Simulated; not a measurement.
# AlGaAs2: other elements on the same sites, part 2 of 4

What happens to the structure of AlGaAs2 under Al → B, Ga → Tl? Each swap replaces an element on all its sites; cell and atoms are relaxed again.

DFT PBE, scalar-relativistic, plane waves, PAW. Earlier steps stand in the parts before.

### Step 4. Coarse relaxation (TlBAs2)

File input.yaml:

```yaml
crystal:
  lattice:
    - [1.989390344, 1.1485750506, 6.4959076515]
    - [-1.989390344, 1.1485750506, 6.4959076515]
    - [0.0, -2.2971501013, 6.4959076515]
  atoms:
    - { symbol: B, position: [0.9997345872, 0.9997345872, 0.9997345872] }
    - { symbol: Tl, position: [0.5001661656, 0.5001661656, 0.5001661656] }
    - { symbol: As, position: [0.124638629, 0.124638629, 0.124638629] }
    - { symbol: As, position: [0.6254616181, 0.6254616181, 0.6254616181] }
basis:
  ecutwfc: 420
kpoints:
  mp_grid: { grid: [6, 6, 6] }
hamiltonian:
  xc: pbe
scf:
  occupations: { method: gaussian, width: 0.1 }
output:
  forces: true
  stress: true
  eigenvalues: true
relax:
  adjacent_minimum: "off"
  f_tol: 0.05
  max_steps: 60
  cell: { stress_tol: 0.5 }
```

Started as:

```
dft run input.yaml --threads 1 --pin off --max-ram 2560MiB --backend cpu --events-out ev --progress --plain --runs-dir out
```

The log of the run:

```text
Warning: RAYON_NUM_THREADS=1 ignored (pool sized by the plan → 1); use --threads N
basis.fft_grid_basis auto: the FFT boxes are laid along the combinations [[1, 0, -1], [0, 1, -1], [0, 0, 1]] of the cell's own vectors, 3.979, 3.979 and 6.890 Å long. The dense box has 27×27×48 points. Along the cell's own vectors, as sized, it would have 48×48×48, 3.16 times as many. Of the 6 symmetry operations that the crystal satisfies within crystal.symmetry.tolerance (time reversal apart; of a slab, those that keep its plane) the dense box along the cell's own vectors carries 6, and the one as laid loses 4 of those. basis.fft_grid_basis: typed keeps the cell's own vectors: state it where this run's energies or levels are differenced outside the engine with another run's, or held beside a run that keeps those vectors.
Engine: dft, aarch64-unknown-linux-gnu
Pseudopotentials: kind: paw
Pseudopotential: B, paw, valence charge 3, recommended cutoff 420 eV (normal), B.paw
Pseudopotential: Tl, paw, valence charge 13, recommended cutoff 420 eV (normal), Tl.paw
Pseudopotential: As, paw, valence charge 15, recommended cutoff 420 eV (normal), As.paw
Functional definition: PBE
  parameter kappa = 0.804
  parameter beta = 0.06672455060314922
  exchange = pbe_x(kappa = kappa, mu = beta*pi^2/3)
  correlation = pbe_c(beta = beta)
Crystal: 4 atoms, lattice volume = 89.057 Å³
Basis set: ecut = 420 eV, 1755 PW (Γ), FFT grids on a1−a3, a2−a3, a3, exchange–correlation on 54×54×96 points (8 copies of the dense FFT grid, shifted against one another)
Bands: 28, of which v1, the nominal top of the filled ones, is band 23 counted from 1 (22 counted from 0)
Symmetry: 6 space group operations
Space group: R3m (ITA 160), of the structure as read, at distance tolerance 4.5e-5 Å
k-points: 32 of 216 (time reversal used)
Non-local potential: B, projectors of the file, l = 0: 2, l = 1: 2, l = 2: 1
Non-local potential: Tl, projectors of the file, l = 0: 2, l = 1: 2, l = 2: 2, l = 3: 1
Non-local potential: As, projectors of the file, l = 0: 2, l = 1: 2, l = 2: 3, l = 3: 1
PAW form: soft (Blöchl's): semilocal exchange-correlation on the pseudo side does not see the compensation charge
PAW one-centre angular grid: B, 110 points (default); XC on 64 Gauss nodes
PAW one-centre angular grid: Tl, 590 points (default); XC on 64 Gauss nodes
PAW one-centre angular grid: As, 590 points (default); XC on 64 Gauss nodes
Initial density: superposition of atomic densities (neutral atoms: chi_scale 0, normalization atom), corrected by the library's trained network
Initial wavefunctions: pseudopotential atomic-orbital guess
Functional: x = pbe(κ = 0.804, μ = 0.2195149727645171), c = pbe(β = 0.06672455060314922)
SCF iter   1: F=—  HF=-21308.966848 eV  |F-HF|=—  |Δ(HF+E_count)|=         —  Δρ=2.11e-3  dr2=5.67e-3  ethr=1.77e-3  ⟨swp⟩=5.9  Hψ=3948  notcnv=0
preconditioner: auto → LDOS  [metal: Δε(μ)=0.035 eV  Ē_g=11.292 eV  σ=0.100 eV  W_gap=0.19  n_scr=28 (ndim 8)  ℏωp=20.1 eV  f_vac=0.051  D(μ)=0.51/eV (n_scr^D=2)  β→1.0]
SCF iter   2: F=—  HF=-21308.966431 eV  |F-HF|=—  |Δ(HF+E_count)|=   4.17e-4  Δρ=1.53e-3  dr2=3.26e-3  ethr=1.23e-5  ⟨swp⟩=2.0  Hψ=1574  notcnv=0
SCF iter   3: F=—  HF=-21308.965253 eV  |F-HF|=—  |Δ(HF+E_count)|=   1.18e-3  Δρ=1.99e-4  dr2=4.08e-5  ethr=7.08e-6  ⟨swp⟩=2.0  Hψ=1287  notcnv=0
SCF iter   4: F=—  HF=-21308.965257 eV  |F-HF|=—  |Δ(HF+E_count)|=   4.02e-6  Δρ=4.53e-5  dr2=3.02e-6  ethr=8.87e-8  ⟨swp⟩=2.0  Hψ=1611  notcnv=0
SCF iter   5: F=—  HF=-21308.965255 eV  |F-HF|=—  |Δ(HF+E_count)|=   2.27e-6  Δρ=1.82e-5  dr2=6.69e-7  ethr=6.56e-9  ⟨swp⟩=2.0  Hψ=1609  notcnv=0
SCF iter   6: F=—  HF=-21308.965255 eV  |F-HF|=—  |Δ(HF+E_count)|=   3.52e-8  Δρ=8.46e-6  dr2=2.14e-7  ethr=1.46e-9  ⟨swp⟩=2.1  Hψ=1269  notcnv=0
SCF iter   7: F=-21308.965255 eV  HF=-21308.965255 eV  |F-HF|=1.12e-8  |Δ(HF+E_count)|=   2.04e-8  Δρ=3.12e-6  dr2=2.22e-8  ethr=2.17e-10  ⟨swp⟩=7.4  Hψ=3505  notcnv=0
SCF 1 converged in 7 iterations: F = -21308.965255 eV  dr2 = 2.22e-8
relax step   1: F+E_penalty+E_count = -21308.96525464 eV  Δ(F+E_penalty+E_count) = +0.000e0 eV  max|allowed force component| = 4.198e0 eV/Å  Δτ_max = 0.0000 Å  P = +5.918 GPa  Ω = 89.057 Å³  (7 SCF iters, dr2 threshold 1.00e-7 eV, accepted)
Crystal: 4 atoms, lattice volume = 90.381 Å³
Basis set: ecut = 420 eV, 1779 PW (Γ), FFT grids on a1−a3, a2−a3, a3, exchange–correlation on 54×54×96 points (8 copies of the dense FFT grid, shifted against one another)
Initial density: handed on by an earlier stage of this run
Initial wavefunctions: those handed on with the density
iter 1 solved again at ethr=2.30e-4 eV; its pass at ethr=3.10e-3 eV (dr2=1.06e-1 eV) is discarded
SCF iter   1: F=—  HF=-21310.119346 eV  |F-HF|=—  |Δ(HF+E_count)|=         —  Δρ=9.67e-3  dr2=1.06e-1  ethr=2.30e-4  ⟨swp⟩=1.0  Hψ=4699  notcnv=0
preconditioner: auto → Resta (q_TF=auto, 2.438 Å⁻¹)  ε∞=4.2  [insulator: Δε(μ)=0.235 eV  Ē_g=11.137 eV  σ=0.100 eV  W_gap=0.90  n_scr=28 (ndim 8)  ℏωp=19.9 eV  f_vac=0.054  D(μ)=0.13/eV (n_scr^D=0)  ε∞_Penn≈4.2]
SCF iter   2: F=—  HF=-21310.097062 eV  |F-HF|=—  |Δ(HF+E_count)|=   2.23e-2  Δρ=5.06e-3  dr2=2.55e-2  ethr=2.30e-4  ⟨swp⟩=2.1  Hψ=1173  notcnv=0
SCF iter   3: F=—  HF=-21310.092858 eV  |F-HF|=—  |Δ(HF+E_count)|=   4.20e-3  Δρ=1.22e-3  dr2=1.67e-3  ethr=5.54e-5  ⟨swp⟩=2.1  Hψ=1795  notcnv=0
SCF iter   4: F=—  HF=-21310.092659 eV  |F-HF|=—  |Δ(HF+E_count)|=   1.98e-4  Δρ=4.50e-4  dr2=2.79e-4  ethr=3.64e-6  ⟨swp⟩=2.0  Hψ=1623  notcnv=0
SCF iter   5: F=—  HF=-21310.092714 eV  |F-HF|=—  |Δ(HF+E_count)|=   5.48e-5  Δρ=1.57e-4  dr2=3.87e-5  ethr=6.06e-7  ⟨swp⟩=2.0  Hψ=1614  notcnv=0
SCF iter   6: F=—  HF=-21310.092748 eV  |F-HF|=—  |Δ(HF+E_count)|=   3.39e-5  Δρ=4.95e-5  dr2=3.46e-6  ethr=8.41e-8  ⟨swp⟩=2.1  Hψ=1220  notcnv=0
SCF iter   7: F=—  HF=-21310.092753 eV  |F-HF|=—  |Δ(HF+E_count)|=   4.57e-6  Δρ=1.51e-5  dr2=3.27e-7  ethr=8.70e-10  ⟨swp⟩=4.0  Hψ=4558  notcnv=0
SCF iter   8: F=-21310.092753 eV  HF=-21310.092753 eV  |F-HF|=8.06e-8  |Δ(HF+E_count)|=   4.04e-8  Δρ=7.07e-6  dr2=5.27e-8  ethr=7.11e-10  ⟨swp⟩=5.0  Hψ=3715  notcnv=0
SCF 2 converged in 8 iterations: F = -21310.092753 eV  dr2 = 5.27e-8
relax step   2: F+E_penalty+E_count = -21310.09275281 eV  Δ(F+E_penalty+E_count) = -1.127e0 eV  max|allowed force component| = 2.405e0 eV/Å  Δτ_max = 0.1950 Å  P = +0.395 GPa  Ω = 90.381 Å³  energy of the carried Pulay correction = -4.896e-4 eV  (8 SCF iters, dr2 threshold 4.00e-7 eV, accepted)
Crystal: 4 atoms, lattice volume = 88.604 Å³
Basis set: ecut = 420 eV, 1749 PW (Γ), FFT grids on a1−a3, a2−a3, a3, exchange–correlation on 54×54×96 points (8 copies of the dense FFT grid, shifted against one another)
iter 1 solved again at ethr=2.36e-4 eV; its pass at ethr=3.10e-3 eV (dr2=1.08e-1 eV) is discarded
SCF iter   1: F=—  HF=-21310.465989 eV  |F-HF|=—  |Δ(HF+E_count)|=         —  Δρ=1.12e-2  dr2=1.09e-1  ethr=2.36e-4  ⟨swp⟩=1.0  Hψ=5340  notcnv=0
preconditioner: auto → LDOS  [metal: Δε(μ)=0.066 eV  Ē_g=11.018 eV  σ=0.100 eV  W_gap=0.34  n_scr=28 (ndim 8)  ℏωp=20.1 eV  f_vac=0.045  D(μ)=1.37/eV (n_scr^D=2)  β→1.0]
SCF iter   2: F=—  HF=-21310.451988 eV  |F-HF|=—  |Δ(HF+E_count)|=   1.40e-2  Δρ=5.38e-3  dr2=4.10e-2  ethr=2.36e-4  ⟨swp⟩=2.1  Hψ=1474  notcnv=0
SCF iter   3: F=—  HF=-21310.440558 eV  |F-HF|=—  |Δ(HF+E_count)|=   1.14e-2  Δρ=1.19e-3  dr2=3.05e-3  ethr=8.92e-5  ⟨swp⟩=2.1  Hψ=1478  notcnv=0
SCF iter   4: F=—  HF=-21310.439718 eV  |F-HF|=—  |Δ(HF+E_count)|=   8.39e-4  Δρ=2.83e-4  dr2=5.85e-5  ethr=6.64e-6  ⟨swp⟩=2.0  Hψ=1635  notcnv=0
SCF iter   5: F=—  HF=-21310.439746 eV  |F-HF|=—  |Δ(HF+E_count)|=   2.79e-5  Δρ=7.78e-5  dr2=6.40e-6  ethr=1.27e-7  ⟨swp⟩=2.0  Hψ=1634  notcnv=0
SCF iter   6: F=-21310.439747 eV  HF=-21310.439747 eV  |F-HF|=2.26e-7  |Δ(HF+E_count)|=   8.59e-7  Δρ=1.95e-5  dr2=3.52e-7  ethr=8.70e-10  ⟨swp⟩=3.9  Hψ=4190  notcnv=0
SCF 3 converged in 6 iterations: F = -21310.439747 eV  dr2 = 3.52e-7
relax step   3: F+E_penalty+E_count = -21310.43974736 eV  Δ(F+E_penalty+E_count) = -3.470e-1 eV  max|allowed force component| = 3.468e-1 eV/Å  Δτ_max = 0.1947 Å  P = +0.880 GPa  Ω = 88.604 Å³  energy of the carried Pulay correction = +1.696e-4 eV  (6 SCF iters, dr2 threshold 4.00e-7 eV, accepted)
[... from here on, the SCF cycles and remarks between the steps are left out ...]
relax step   4: F+E_penalty+E_count = -21310.50928890 eV  Δ(F+E_penalty+E_count) = -6.954e-2 eV  max|allowed force component| = 1.167e-1 eV/Å  Δτ_max = 0.0620 Å  P = +0.706 GPa  Ω = 87.206 Å³  energy of the carried Pulay correction = +6.973e-4 eV  (6 SCF iters, dr2 threshold 4.00e-7 eV, accepted)
relax step   5: F+E_penalty+E_count = -21310.54690764 eV  Δ(F+E_penalty+E_count) = -3.762e-2 eV  max|allowed force component| = 2.322e-1 eV/Å  Δτ_max = 0.0477 Å  P = +0.134 GPa  Ω = 87.021 Å³  energy of the carried Pulay correction = +7.675e-4 eV  (6 SCF iters, dr2 threshold 4.00e-7 eV, accepted)
relax step   6: F+E_penalty+E_count = -21310.62732264 eV  Δ(F+E_penalty+E_count) = -8.042e-2 eV  max|allowed force component| = 1.131e-1 eV/Å  Δτ_max = 0.0790 Å  P = +0.616 GPa  Ω = 84.855 Å³  energy of the carried Pulay correction = +1.604e-3 eV  (7 SCF iters, dr2 threshold 4.00e-7 eV, accepted)
relax step   7: F+E_penalty+E_count = -21310.81305427 eV  Δ(F+E_penalty+E_count) = -1.857e-1 eV  max|allowed force component| = 3.896e-1 eV/Å  Δτ_max = 0.0703 Å  P = +1.189 GPa  Ω = 82.868 Å³  energy of the carried Pulay correction = +2.389e-3 eV  (9 SCF iters, dr2 threshold 4.00e-7 eV, accepted)
relax step   8: F+E_penalty+E_count = -21311.02157584 eV  Δ(F+E_penalty+E_count) = -2.085e-1 eV  max|allowed force component| = 4.714e-1 eV/Å  Δτ_max = 0.1032 Å  P = +2.489 GPa  Ω = 80.622 Å³  energy of the carried Pulay correction = +3.299e-3 eV  (9 SCF iters, dr2 threshold 4.00e-7 eV, accepted)
relax step   9: F+E_penalty+E_count = -21311.17409599 eV  Δ(F+E_penalty+E_count) = -1.525e-1 eV  max|allowed force component| = 3.011e-1 eV/Å  Δτ_max = 0.0682 Å  P = -0.113 GPa  Ω = 81.251 Å³  energy of the carried Pulay correction = +3.042e-3 eV  (9 SCF iters, dr2 threshold 4.00e-7 eV, accepted)
relax step  10: F+E_penalty+E_count = -21311.14806628 eV  Δ(F+E_penalty+E_count) = +2.603e-2 eV  max|allowed force component| = 3.197e-1 eV/Å  Δτ_max = 0.0742 Å  P = +2.176 GPa  Ω = 78.856 Å³  energy of the carried Pulay correction = +4.032e-3 eV  (9 SCF iters, dr2 threshold 4.00e-7 eV, rejected (line search))
relax step  11: F+E_penalty+E_count = -21311.20331941 eV  Δ(F+E_penalty+E_count) = -2.922e-2 eV  max|allowed force component| = 3.659e-2 eV/Å  Δτ_max = 0.0420 Å  P = -0.392 GPa  Ω = 81.530 Å³  energy of the carried Pulay correction = +2.929e-3 eV  (11 SCF iters, accepted)
relax step  12: F+E_penalty+E_count = -21311.20492800 eV  Δ(F+E_penalty+E_count) = -1.609e-3 eV  max|allowed force component| = 8.075e-2 eV/Å  Δτ_max = 0.0058 Å  P = +0.203 GPa  Ω = 80.678 Å³  energy of the carried Pulay correction = +3.277e-3 eV  (6 SCF iters, dr2 threshold 4.00e-7 eV, accepted)
relax step  13: F+E_penalty+E_count = -21311.20532403 eV  Δ(F+E_penalty+E_count) = -3.960e-4 eV  max|allowed force component| = 2.244e-2 eV/Å  Δτ_max = 0.0059 Å  P = -0.020 GPa  Ω = 81.015 Å³  energy of the carried Pulay correction = +3.138e-3 eV  (6 SCF iters, dr2 threshold 4.00e-7 eV, accepted)
relax step  14: F+E_penalty+E_count = -21311.30119323 eV  Δ(F+E_penalty+E_count) = -9.587e-2 eV  max|allowed force component| = 5.859e-2 eV/Å  Δτ_max = 0.0000 Å  P = +1.400 GPa  Ω = 81.015 Å³  stress off target by 4.05e0 GPa  SCF on the basis re-selected at this cell (its energy is not comparable with the rows above)  (7 SCF iters)
relax step  15: F+E_penalty+E_count = -21311.32922723 eV  Δ(F+E_penalty+E_count) = -2.803e-2 eV  max|allowed force component| = 2.726e-2 eV/Å  Δτ_max = 0.0203 Å  P = +0.671 GPa  Ω = 82.238 Å³  energy of the carried Pulay correction = -4.396e-4 eV  (7 SCF iters, dr2 threshold 4.00e-7 eV, accepted)
relax step  16: F+E_penalty+E_count = -21311.34047584 eV  Δ(F+E_penalty+E_count) = -1.125e-2 eV  max|allowed force component| = 4.626e-2 eV/Å  Δτ_max = 0.0344 Å  P = -0.267 GPa  Ω = 84.417 Å³  energy of the carried Pulay correction = -1.207e-3 eV  (8 SCF iters, dr2 threshold 4.00e-7 eV, accepted)
iter 1 solved again at ethr=3.50e-8 eV; its pass at ethr=3.10e-3 eV (dr2=1.61e-5 eV) is discarded
SCF iter   1: F=—  HF=-21311.342079 eV  |F-HF|=—  |Δ(HF+E_count)|=         —  Δρ=9.57e-5  dr2=1.14e-6  ethr=3.50e-8  ⟨swp⟩=3.1  Hψ=6050  notcnv=0
preconditioner: auto → Kerker (q_TF=auto, 2.466 Å⁻¹)  [metal: Δε(μ)=0.044 eV  Ē_g=11.017 eV  σ=0.100 eV  W_gap=0.24  n_scr=24 (ndim 8)  ℏωp=20.6 eV  f_vac=0.001  D(μ)=3.16/eV (n_scr^D=30)]
SCF iter   2: F=—  HF=-21311.342086 eV  |F-HF|=—  |Δ(HF+E_count)|=   6.90e-6  Δρ=5.19e-5  dr2=3.69e-7  ethr=2.49e-9  ⟨swp⟩=2.0  Hψ=1614  notcnv=0
SCF iter   3: F=—  HF=-21311.342090 eV  |F-HF|=—  |Δ(HF+E_count)|=   3.88e-6  Δρ=1.22e-5  dr2=5.37e-8  ethr=8.02e-10  ⟨swp⟩=2.0  Hψ=1306  notcnv=0
SCF iter   4: F=—  HF=-21311.342090 eV  |F-HF|=—  |Δ(HF+E_count)|=   1.53e-7  Δρ=2.46e-6  dr2=1.48e-8  ethr=1.17e-10  ⟨swp⟩=2.0  Hψ=1626  notcnv=0
SCF iter   5: F=—  HF=-21311.342090 eV  |F-HF|=—  |Δ(HF+E_count)|=   2.14e-9  Δρ=1.02e-6  dr2=4.68e-9  ethr=3.23e-11  ⟨swp⟩=2.1  Hψ=1291  notcnv=0
SCF iter   6: F=-21311.342090 eV  HF=-21311.342090 eV  |F-HF|=1.09e-10  |Δ(HF+E_count)|=  4.07e-10  Δρ=3.24e-7  dr2=1.84e-10  ethr=8.70e-12  ⟨swp⟩=4.1  Hψ=2706  notcnv=0
SCF 17 converged in 6 iterations: F = -21311.342090 eV  dr2 = 1.84e-10
relax step  17: F+E_penalty+E_count = -21311.34209010 eV  Δ(F+E_penalty+E_count) = -1.614e-3 eV  max|allowed force component| = 4.652e-2 eV/Å  Δτ_max = 0.0000 Å  P = -0.251 GPa  Ω = 84.417 Å³  stress off target by 2.99e-1 GPa  SCF on the basis re-selected at this cell (its energy is not comparable with the rows above)  (6 SCF iters)
basis re-selected at this cell: Δ(F+E_penalty+E_count) = -1.614e-3 eV, ΔP = +0.016 GPa vs the last step (what re-selecting the basis moved, of the pressure what is left beyond the Pulay correction that the steps carried, after the strain that the cell walked since its last selection, with what the two solves' SCF thresholds leave and, on support functions, any second-order correction that the steps lacked; it is no measure of the basis error at this ecutwfc). This SCF's stress stands 2.99e-1 GPa from its target on what of the cell is left free (relax.cell.stress_tol is 5.00e-1 GPa) and its largest allowed force component is 4.65e-2 eV/Å (relax.f_tol is 5.00e-2 eV/Å): within both
SCF converged after 6 iterations
Free energy (F): -21311.342090 eV
Harris-Foulkes:  -21311.342090 eV  (|F-HF|=1.09e-10)
Internal energy: -21311.326298 eV  (E = F + TS)
E sigma→0 (E₀):  -21311.334194 eV
Entropy (-TS):   -0.015792 eV (-3.948 meV/atom)
Fermi energy:    9.141202 eV
--- Per-component energies (eV) ---
  E_band       = -490.341996
  E_kinetic    = 585.026088
  E_local      = -4698.804800  (includes V_loc(G=0)·N_el)
  E_nonlocal   = -1011.758373
  E_hartree    = 2391.707980
  E_xc         = -419.654236
  E_vxc        = -336.597500  (∫ρ·V_xc dr)
  E_paw        = -13913.273753  (= ΣΔE_a)
  E_vpaw       = 188.376127  (= ΣTr[D̂ρ^β])
  E_aug_tail   = 0.000048  (compensation charges beyond the density's cutoff)
  E_ewald      = -4244.569251
  E_smearing   = -0.015792  (= −TS)
  E_closure    = 0.000000  (closes the sum)
  Σ components = -21311.342090   (vs F -21311.342090, Δ=0.00e0)
--- Forces (eV/Å), atoms counted from 1 ---
  atom   1  B      0.00000000    -0.00000000     0.03242021
  atom   2  Tl     0.00000000    -0.00000000     0.04652378
  atom   3  As    -0.00000000     0.00000000    -0.04495384
  atom   4  As    -0.00000000     0.00000000    -0.03398321
  max |Σ_I F_I| component: 6.93e-6 eV/Å
--- Stress (GPa, compression-positive) ---
       -0.299134      -0.000000      -0.000000
       -0.000000      -0.299134      -0.000000
       -0.000000      -0.000000      -0.156192
  P = ⅓ Tr σ = -0.2515 GPa (-2.515 kbar)
--- Band table (eV; the first three rows and the last of 32) ---
  k-point 0: bands = ["-26.7250", "-26.7250", "-26.6239", "-26.6239", "-26.6103", "-26.1071", "-26.1036", "-26.1036", "-26.0862", "-26.0862", "-4.8173", "-2.5140", "-2.4118", "-2.3777", "-2.3777", "-1.9752", "-1.9752", "0.5524", "4.8847", "6.8673", "8.6333", "8.6333", "12.1718", "12.1718", "13.2397", "13.4423", "14.3707", "14.3707"]
  k-point 1: bands = ["-26.7251", "-26.7226", "-26.6249", "-26.6241", "-26.6090", "-26.1060", "-26.1034", "-26.1022", "-26.0868", "-26.0846", "-4.4129", "-2.4777", "-2.3355", "-2.2430", "-2.1968", "-1.9950", "-1.9307", "1.0436", "5.0867", "6.4206", "7.3347", "7.8978", "10.0572", "11.7223", "12.7683", "13.5941", "15.4128", "15.4529"]
  k-point 2: bands = ["-26.7253", "-26.7177", "-26.6268", "-26.6246", "-26.6063", "-26.1070", "-26.1006", "-26.1004", "-26.0871", "-26.0803", "-3.2809", "-2.6077", "-2.2930", "-2.0736", "-2.0343", "-1.9598", "-1.1926", "2.5076", "3.3239", "5.8015", "6.7572", "6.8961", "8.6987", "10.7165", "10.9005", "12.1089", "13.0397", "15.1320"]
  k-point 31: bands = ["-26.7251", "-26.7251", "-26.6239", "-26.6239", "-26.6103", "-26.1071", "-26.1036", "-26.1036", "-26.0862", "-26.0862", "-4.7942", "-2.6807", "-2.3777", "-2.3777", "-2.3706", "-1.9752", "-1.9752", "1.1141", "3.4350", "8.6356", "8.6356", "9.4807", "10.6593", "12.1521", "12.1521", "13.2843", "14.3928", "14.3928"]
--- Relaxed structure (15 steps of the walk, 14 accepted, 2 SCFs on fresh bases) ---
  F+E_penalty+E_count = -21311.34209010 eV   max|allowed force component| = 4.652e-2 eV/Å   (the final SCF, on the basis selected at the relaxed cell)
  cell:  # Å, volume = 84.4172 Å³
    - [1.67303349051423, 0.9659263360893119, 8.706246472408775]
    - [-1.67303349051423, 0.9659263360893119, 8.706246472408775]
    - [-5.5211730454720974e-33, -1.9318526722456364, 8.706246472401341]
  atoms:
    - { symbol: B, position: [1.0021106596133693, 1.0021106596133693, 1.0021106596133695] }
    - { symbol: Tl, position: [0.5244233034759118, 0.5244233034759118, 0.5244233034759118] }
    - { symbol: As, position: [0.08125700990391865, 0.08125700990391865, 0.08125700990391871] }
    - { symbol: As, position: [0.6422100269067993, 0.6422100269067993, 0.6422100269067993] }
```

Run time: 2.5 min. Hardware: 1 thread of Arm Neoverse V1, shared host; peak memory 0.37 GiB.

The steps of the relaxation:

| step | E - E(step 1) (eV/cell) | largest force component (eV/Å) | pressure (GPa) | volume (Å³) |
| --- | --- | --- | --- | --- |
| 1 | 0.0000 | 4.1980 | 5.92 | 89.06 |
| 2 | -1.1275 | 2.4051 | 0.40 | 90.38 |
| 3 | -1.4745 | 0.3468 | 0.88 | 88.60 |
| 4 | -1.5440 | 0.1167 | 0.71 | 87.21 |
| 5 | -1.5817 | 0.2322 | 0.13 | 87.02 |
| 6 | -1.6621 | 0.1131 | 0.62 | 84.86 |
| 7 | -1.8478 | 0.3896 | 1.19 | 82.87 |
| 8 | -2.0563 | 0.4714 | 2.49 | 80.62 |
| 9 | -2.2088 | 0.3011 | -0.11 | 81.25 |
| 10 | -2.1828 | 0.3197 | 2.18 | 78.86 |
| 11 | -2.2381 | 0.0366 | -0.39 | 81.53 |
| 12 | -2.2397 | 0.0808 | 0.20 | 80.68 |
| 13 | -2.2401 | 0.0224 | -0.02 | 81.02 |
| 14 | -2.3359 | 0.0586 | 1.40 | 81.02 |
| 15 | -2.3640 | 0.0273 | 0.67 | 82.24 |
| 16 | -2.3752 | 0.0463 | -0.27 | 84.42 |
| 17 | -2.3768 | 0.0465 | -0.25 | 84.42 |

Step 1 is the start. Steps 14, 17 each repeat the geometry before them on a plane-wave basis chosen anew, so the energy can jump there without any move. Step 10 was tried and not accepted.

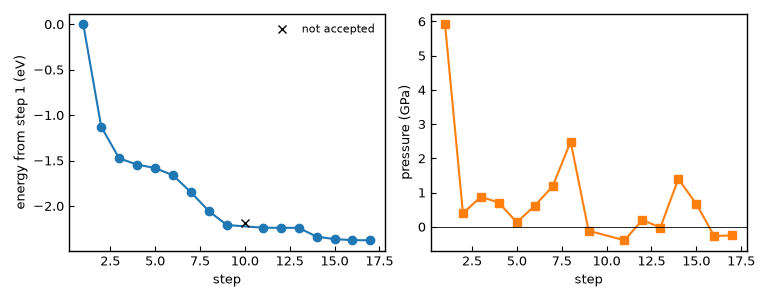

Energy and pressure along the relaxation.

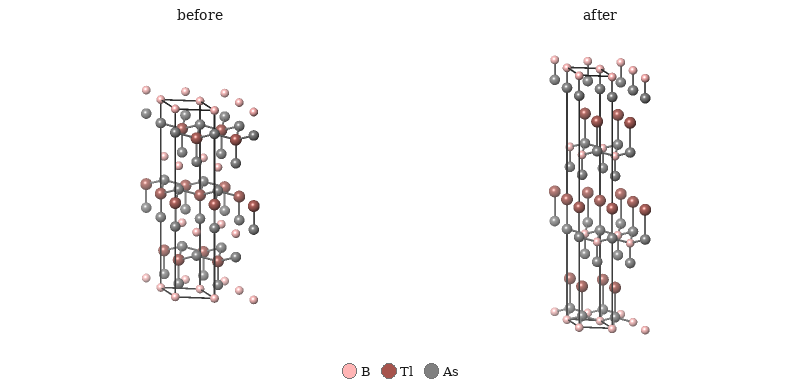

The structure before (left) and after (right) the relaxation, drawn at the same scale.

Lengths and angles in the start's conventional setting:

|  | before | after | change |
| --- | --- | --- | --- |
| a (Å) | 3.979 | 3.346 | -15.9 % |
| b (Å) | 3.979 | 3.346 | -15.9 % |
| c (Å) | 19.488 | 26.119 | +34.0 % |
| volume (Å³/atom) | 22.26 | 21.10 | -5.2 % |
| shortest distance (Å) | 2.432 | 2.053 | -15.6 % |
| space group (0.01 Å) | R3m | R3m | same |

Forces and stress were held to the start's 6 operations: a distortion of lower symmetry was not tested.

(Part 2 of 4 ends here.)
